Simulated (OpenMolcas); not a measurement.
## Energy and gradient calculation of CH₅FOSi (part 1 of 4)

CH₅FOSi, SMILES C[SiH](O)F, computed with M06-2X/def2-SVP, RKS (OpenMolcas 26.06).

The geometry comes from this level: PBE0-D4/def2-TZVP.

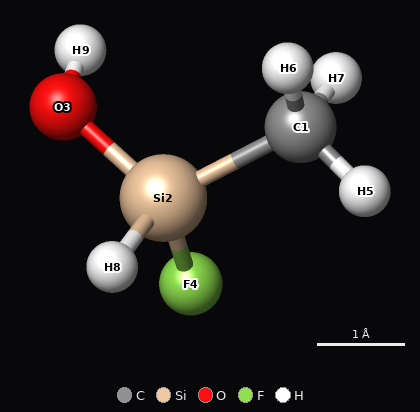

*The input geometry (ball-and-stick view, seen at a tilt; atoms are numbered from 1 in the order of the input).*

**Input**
```
>>> EXPORT MOLCAS_PRINT=2

&GATEWAY
  BasLib=$CurrDir
  Coord=geom.xyz
  Basis=def2-SVP
  Group=NoSym

&SEWARD
  GridInput
  Grid=UltraFine
  End of Grid

&SCF
  KSDFT=M062X
  Thresholds=1e-10 1e-07 1e-07 1e-05
  PrOrbitals=1

&ALASKA
```

**File geom.xyz**
```
9

C     -1.059200     0.382700     0.202100
Si     0.598700    -0.059400    -0.491700
O      1.699800    -0.426000     0.658800
F      0.386100    -1.319200    -1.457200
H     -1.759300     0.624200    -0.601500
H     -0.982100     1.251700     0.860100
H     -1.484000    -0.445000     0.776700
H      1.214000     1.018000    -1.292600
H      1.474600    -1.073100     1.328200
```

Command:
```bash
export MOLCAS_MEM=1860
pymolcas test.input > test.log
```

**Output**
```
--- Start Module: gateway ---

                                              &GATEWAY

                       available to each process: 1.9 GB of memory, 1 thread

 Basis Set     1 Label: C.DEF2-SVP
 Basis set is read from library:.
 basistype.tbl is not found

 Basis Set     2 Label: SI.DEF2-SVP
 Basis set is read from library:.
 basistype.tbl is not found

 Basis Set     3 Label: O.DEF2-SVP
 Basis set is read from library:.
 basistype.tbl is not found

 Basis Set     4 Label: F.DEF2-SVP
 Basis set is read from library:.
 basistype.tbl is not found

 Basis Set     5 Label: H.DEF2-SVP
 Basis set is read from library:.
 basistype.tbl is not found

++    Symmetry information:
      ---------------------

                    Character Table for C1

                             E
                    a        1  x, y, xy, Rz, z, xz, Ry, yz, Rx, I
--

++    Basis set information:
      ----------------------

      Basis set label: C.DEF2-SVP.........

      Electronic valence basis set:
      ------------------
      Associated Effective Charge   6.000000 au
      Associated Actual Charge      6.000000 au
      Nuclear Model: Point charge

      Shell  nPrim  nBasis  Cartesian Spherical Contaminant
         s       7       3        X
         p       4       2        X
         d       1       1                 X

      Basis set label: SI.DEF2-SVP.........

      Electronic valence basis set:
      ------------------
      Associated Effective Charge  14.000000 au
      Associated Actual Charge     14.000000 au
      Nuclear Model: Point charge

      Shell  nPrim  nBasis  Cartesian Spherical Contaminant
         s      10       4        X
         p       7       3        X
         d       1       1                 X

      Basis set label: O.DEF2-SVP.........

      Electronic valence basis set:
      ------------------
      Associated Effective Charge   8.000000 au
      Associated Actual Charge      8.000000 au
      Nuclear Model: Point charge

      Shell  nPrim  nBasis  Cartesian Spherical Contaminant
         s       7       3        X
         p       4       2        X
         d       1       1                 X

      Basis set label: F.DEF2-SVP.........

      Electronic valence basis set:
      ------------------
      Associated Effective Charge   9.000000 au
      Associated Actual Charge      9.000000 au
      Nuclear Model: Point charge

      Shell  nPrim  nBasis  Cartesian Spherical Contaminant
         s       7       3        X
         p       4       2        X
         d       1       1                 X

      Basis set label: H.DEF2-SVP.........

      Electronic valence basis set:
      ------------------
      Associated Effective Charge   1.000000 au
      Associated Actual Charge      1.000000 au
      Nuclear Model: Point charge

      Shell  nPrim  nBasis  Cartesian Spherical Contaminant
         s       4       2        X
         p       1       1        X
--

++    Molecular structure info:
      -------------------------

                    ************************************************
                    **** Cartesian Coordinates / bohr, angstrom ****
                    ************************************************

     Center  Label                x              y              z                     x              y              z
        1      C1              -2.001598       0.723198       0.381914             -1.059200       0.382700       0.202100
        2      SI2              1.131379      -0.112250      -0.929178              0.598700      -0.059400      -0.491700
        3      O3               3.212156      -0.805023       1.244952              1.699800      -0.426000       0.658800
        4      F4               0.729623      -2.492927      -2.753709              0.386100      -1.319200      -1.457200
        5      H5              -3.324595       1.179567      -1.136670             -1.759300       0.624200      -0.601500
        6      H6              -1.855900       2.365370       1.625353             -0.982100       1.251700       0.860100
        7      H7              -2.804354      -0.840928       1.467750             -1.484000      -0.445000       0.776700
        8      H8               2.294128       1.923741      -2.442660              1.214000       1.018000      -1.292600
        9      H9               2.786590      -2.027865       2.509934              1.474600      -1.073100       1.328200

                    ***************************************
                    *    InterNuclear Distances / bohr    *
                    ***************************************

               1 C1            2 SI2           3 O3            4 F4            5 H5            6 H6
    1 C1       0.000000
    2 SI2      3.497496        0.000000
    3 O3       5.501230        3.088108        0.000000
    4 F4       5.256915        3.026209        5.000127        0.000000
    5 H5       2.065113        4.644088        7.234628        5.704271        0.000000
    6 H6       2.064970        4.646296        5.990100        7.033077        3.345440        0.000000
    7 H7       2.066385        4.665429        6.020741        5.747940        3.337073        3.347350
    8 H8       5.279467        2.790676        4.678398        4.695890        5.816309        5.828078
    9 H9       5.918071        4.270457        1.810146        5.670391        7.805891        6.452574

               7 H7            8 H8            9 H9
    7 H7       0.000000
    8 H8       6.994942        0.000000
    9 H9       5.809786        6.354990        0.000000

                    *******************************************
                    *    InterNuclear Distances / angstrom    *
                    *******************************************

               1 C1            2 SI2           3 O3            4 F4            5 H5            6 H6
    1 C1       0.000000
    2 SI2      1.850795        0.000000
    3 O3       2.911125        1.634156        0.000000
    4 F4       2.781840        1.601401        2.645954        0.000000
    5 H5       1.092811        2.457545        3.828400        3.018570        0.000000
    6 H6       1.092735        2.458714        3.169824        3.721744        1.770331        0.000000
    7 H7       1.093484        2.468839        3.186039        3.041679        1.765903        1.771341
    8 H8       2.793774        1.476762        2.475702        2.484958        3.077858        3.084086
    9 H9       3.131708        2.259828        0.957888        3.000642        4.130700        3.414555

               7 H7            8 H8            9 H9
    7 H7       0.000000
    8 H8       3.701564        0.000000
    9 H9       3.074407        3.362916        0.000000

                    **************************************
                    *    Valence Bond Angles / degree    *
                    **************************************
                          Atom centers                 Phi
                      5 H5       1 C1       6 H6       108.20
                      5 H5       1 C1       7 H7       107.75
                      6 H6       1 C1       7 H7       108.24
--

            Nuclear Potential Energy            183.33019616 au

--- Stop Module: gateway /rc=_RC_ALL_IS_WELL_ ---

--- Start Module: seward ---

                                              &SEWARD

                       available to each process: 1.9 GB of memory, 1 thread

               SEWARD will generate:
                  Multipole Moment integrals up to order  2
                  Kinetic Energy integrals
                  Nuclear Attraction integrals (point charge)
                  One-Electron Hamiltonian integrals
                  Velocity integrals
                  Orbital angular momentum around (  0.8742  -0.6509  -0.6471 )
                  Velocity quadrupole around (  0.8742  -0.6509  -0.6471 )
                  Two-Electron Repulsion integrals

                   Integrals are discarded if absolute value <: 1.00E-14
                   Integral cutoff threshold is set to       <: 1.00E-16

            Nuclear Potential Energy            183.33019616 au

      Basis set specifications :
      Symmetry species         a
      Basis functions           85

--- Stop Module: seward /rc=_RC_ALL_IS_WELL_ ---
--- Module seward spent 2 seconds ---

--- Start Module: scf ---

                                                &SCF

                       available to each process: 1.9 GB of memory, 1 thread

 ###############################################################################
 ###     Minimized-density-differences option turned off!                    ###
 ###############################################################################
++    Input section:
      --------------

      Header of the integral files:

      Cartesian coordinates in angstrom:
      -----------------------------------------------------
      No.  Label        X            Y            Z
      -----------------------------------------------------
       1   C1        -1.05920000   0.38270000   0.20210000
       2   SI2        0.59870000  -0.05940000  -0.49170000
       3   O3         1.69980000  -0.42600000   0.65880000
       4   F4         0.38610000  -1.31920000  -1.45720000
       5   H5        -1.75930000   0.62420000  -0.60150000
       6   H6        -0.98210000   1.25170000   0.86010000
       7   H7        -1.48400000  -0.44500000   0.77670000
       8   H8         1.21400000   1.01800000  -1.29260000
       9   H9         1.47460000  -1.07310000   1.32820000
      -----------------------------------------------------
      Nuclear repulsion energy =  183.33019616
--

++    Orbital specifications:
      -----------------------

      Symmetry species               1
                                     a
      Frozen orbitals                0
      Occupied orbitals             21
      Secondary orbitals            64
      Deleted orbitals               0
      Total number of orbitals      85
      Number of basis functions     85
--

      Molecular charge                           0.000

      Numerical integration parameters
      --------------------------------
      Radial quadrature type:                         MHL
      Size of radial grid:                            99
      Lebedev angular grid:                           41
      Angular grid pruned with the crowding factor:  1.00E+10
                                 and fading factor:  1.00E+01
      Screening threshold for integral computation:   1.00E-11
      Radial quadrature accuracy:                     1.00E-25
      Maximum batch size:                             128
      AO values are stored on disk
      The same grid will be used for all iterations.

      DFT functional specifications
      -----------------------------
      Using Libxc version: 6.2.2
      Please cite the following reference:
      S. Lehtola, C. Steigemann, M. J.T. Oliveira, and M. A.L. Marques.,  SoftwareX 7, 1–5 (2018) doi:10.1016/j.softx.2017.11.002

      * Minnesota M06-2X hybrid exchange functional
        - Y. Zhao and D. G. Truhlar.,  Theor. Chem. Acc. 120, 215 (2008) doi:10.1007/s00214-007-0310-x
      * Minnesota M06-2X correlation functional
        - Y. Zhao and D. G. Truhlar.,  Theor. Chem. Acc. 120, 215 (2008) doi:10.1007/s00214-007-0310-x

++    Optimization specifications:
      ----------------------------

      SCF Algorithm: Conventional
      D(i)-D(i-1) density differences are used
      Number of density matrices in core                 5
      Maximum number of NDDO SCF iterations            400
      Maximum number of HF SCF iterations              400
      Threshold for SCF energy change             1.00E-10
      Threshold for density matrix                1.00E-07
      Threshold for Fock matrix                   1.00E-07
      Threshold for linear dependence             1.00E-09
      Threshold at which DIIS is turned on        1.50E-01
      Maximum depth in the DIIS procedure                5
      Maximum depth in the BFGS Hessian update          30
      Threshold at which QNR/C2DIIS is turned on  7.50E-02
      Threshold for Norm(delta) (QNR/C2DIIS)      1.00E-05
      All orbitals punched on: SCFORB
--

      Input vectors read from INPORB
      Orbital file label: *Guess orbitals

++ Convergence information
                                   M062X      iterations: Energy and convergence statistics

Iter     Tot. M062X      One-elec.       Two-elec.     Energy      Max Dij or  Max Fij      DNorm      TNorm      AccCon     Time
         Energy          Energy          Energy        Change      Delta Norm                                                in Sec.
   1  -504.979220486 -1082.580999594   394.271582948   0.00E+00    2.14E-01*   9.88E-02*    8.03E+00   1.60E+02   None         2.
   2  -505.230643604 -1085.503649768   396.942810004  -2.51E-01*   1.39E-01*   7.15E-02*    2.90E+00   1.61E+02   EDIIS        1.
   3  -505.320661628 -1087.176596456   398.525738668  -9.00E-02*   1.83E-02*   3.73E-02*    1.31E+00   1.61E+02   c2DIIS       1.
   4  -505.425936815 -1085.366132367   396.609999393  -1.05E-01*   2.19E-02*   6.24E-03*    2.93E-01   1.61E+02   QNRc2DIIS    1.
   5  -505.426377452 -1086.019467335   397.262893723  -4.41E-04*   8.93E-03*   6.48E-03*    1.22E-01   1.61E+02   QNRc2DIIS    1.
   6  -505.426642698 -1085.789190147   397.032351289  -2.65E-04*   2.37E-03*   1.13E-03*    4.26E-02   1.61E+02   QNRc2DIIS    1.
   7  -505.426659255 -1085.768687549   397.011832134  -1.66E-05*   4.69E-04*   1.49E-04*    1.16E-02   1.61E+02   QNRc2DIIS    1.
   8  -505.426659737 -1085.776297574   397.019441677  -4.82E-07*   1.18E-04*   4.08E-05*    2.42E-03   1.61E+02   QNRc2DIIS    1.
   9  -505.426659772 -1085.774838208   397.017982275  -3.52E-08*   3.32E-05*   1.32E-05*    5.63E-04   1.61E+02   QNRc2DIIS    1.
  10  -505.426659775 -1085.775111860   397.018255925  -3.05E-09*   9.71E-06    4.25E-06*    1.40E-04   1.61E+02   QNRc2DIIS    1.
  11  -505.426659775 -1085.775057699   397.018201763  -2.60E-10*   3.53E-06    1.25E-06*    4.21E-05   1.61E+02   QNRc2DIIS    1.
  12  -505.426659776 -1085.775063358   397.018207422  -2.84E-11    8.96E-07    3.22E-07*    1.49E-05   1.61E+02   QNRc2DIIS    1.
  13  -505.426659776 -1085.775063073   397.018207137  -2.27E-12    1.21E-07    2.23E-08     4.54E-06   1.61E+02   QNRc2DIIS    1.

       Convergence after  13 Iterations
--

 *****************************************************************************************************************************
 *                                             SCF/KS-DFT Program, Final results                                             *
 *                                                       Final Results                                                       *
 *****************************************************************************************************************************

::    Total KS-DFT energy                            -505.4266597755
      One-electron energy                           -1085.7750630730
      Two-electron energy                             397.0182071372
      Nuclear repulsion energy                        183.3301961602
      Kinetic energy (interpolated)                   503.0349336507
      Virial theorem                                    1.0047545925
      Total spin, S(S+1)                                0.0000000000
      Total spin, S                                     0.0000000000
      Max non-diagonal density matrix element           0.0000000600
      Max non-diagonal Fock matrix element              0.0000000048

      All orbitals with orbital energies smaller than  E(LUMO)+0.5 are printed

++    Molecular orbitals:
      -------------------

      Title: RKS-DFT orbitals

      Molecular orbitals for symmetry species 1: a

          Orbital            1         2         3         4         5         6         7         8         9        10
          Energy          -67.0622  -25.2241  -19.6355  -10.5414   -5.5943   -3.9090   -3.9072   -3.9057   -1.2896   -1.1130
          Occ. No.          2.0000    2.0000    2.0000    2.0000    2.0000    2.0000    2.0000    2.0000    2.0000    2.0000
```

Time and hardware: the OpenMolcas run behind this (9 atoms in its input) took 28 s of wall time on one thread of Intel Xeon 6975P-C (Granite Rapids). The host was shared with other jobs.
